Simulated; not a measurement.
# How the atoms sit in Y₂Te₃

Y₂Te₃ (space group Fddd, No. 70), a = 8.489 Å, b = 12.001 Å and c = 25.439 Å. Cell and atoms were relaxed with LDA.

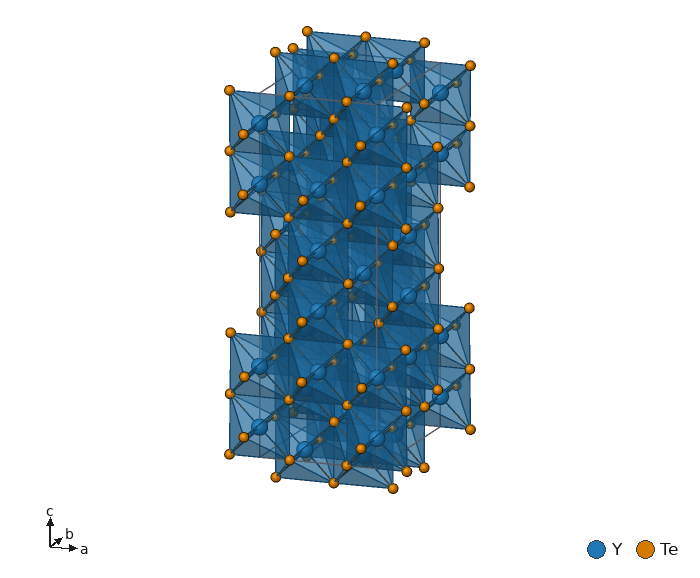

The Y atoms sit inside the shaded polyhedra. The frame is the conventional cell. Atoms beyond the cell are drawn where they complete the neighbours of those inside.

Around each Y lie six Te, at the corners of an octahedron, 3.00–3.03 Å away. The YTe₆ octahedra share edges and corners with one another. Each Te is bound to four Y. Taken together, the bonds run through the whole crystal in three dimensions.

The conventional cell holds 16 formula units in 2591.7 Å³, which makes a density of 5.75 g/cm³. The structure is taken as given: this run doesn't tell whether it is the form that the compound takes at room conditions.

Cost of the run (cell relaxation, LDA, Y2Te3, 20 atoms, k-mesh 4×4×4, cutoff 420 eV): 3 min of wall time on 4 threads of Arm Neoverse V2, shared host.
